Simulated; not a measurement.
# ε₂ of BaF₂ by PBEsol, PBE and LDA

Frankdicksonite (BaF₂), cubic, space group Fm3̄m (No. 225), a = 6.200 Å. The same cell was run with PBEsol, PBE and LDA on 10 × 10 × 10 k-points with the bands interpolated in between, for independent particles. The plot shows ε₂.

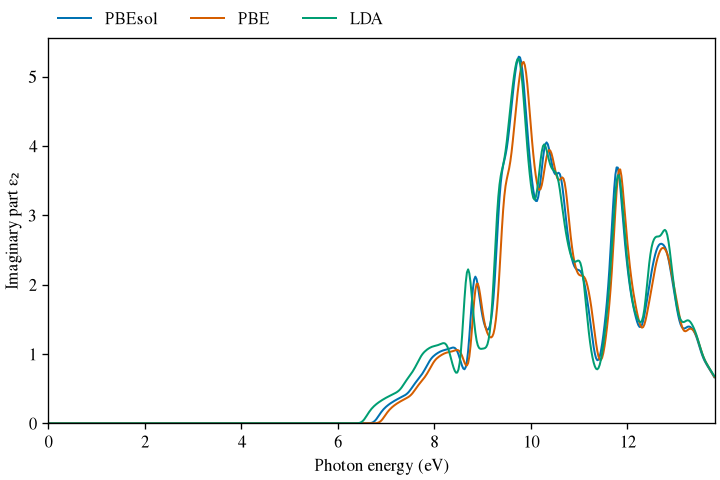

| functional | smallest vertical gap (eV) | ε∞ |
| --- | --- | --- |
| PBEsol | 6.80 | 2.55 |
| PBE | 6.93 | 2.52 |
| LDA | 6.56 | 2.58 |

PBE opens the widest vertical gap, 6.93 eV, 0.37 eV more than LDA, and has the lowest ε∞. The attraction between electron and hole is left out; with a gap this wide it binds excitons that shape the first part of a measured spectrum. Local fields are left out. All of these functionals as a rule give too small a gap.

Unless a measurement is named, the values are calculated.

Wall times of the underlying runs (SCF, optical response and bands, BaF2, 3 atoms, k-mesh 6×6×6, cutoff 420 eV, dense mesh 10×10×10), all on 4 threads of Arm Neoverse V1, shared host:

| level | wall time |
| --- | --- |
| PBEsol | 8.7 s |
| LDA | 8.8 s |
| PBE | 8.9 s |
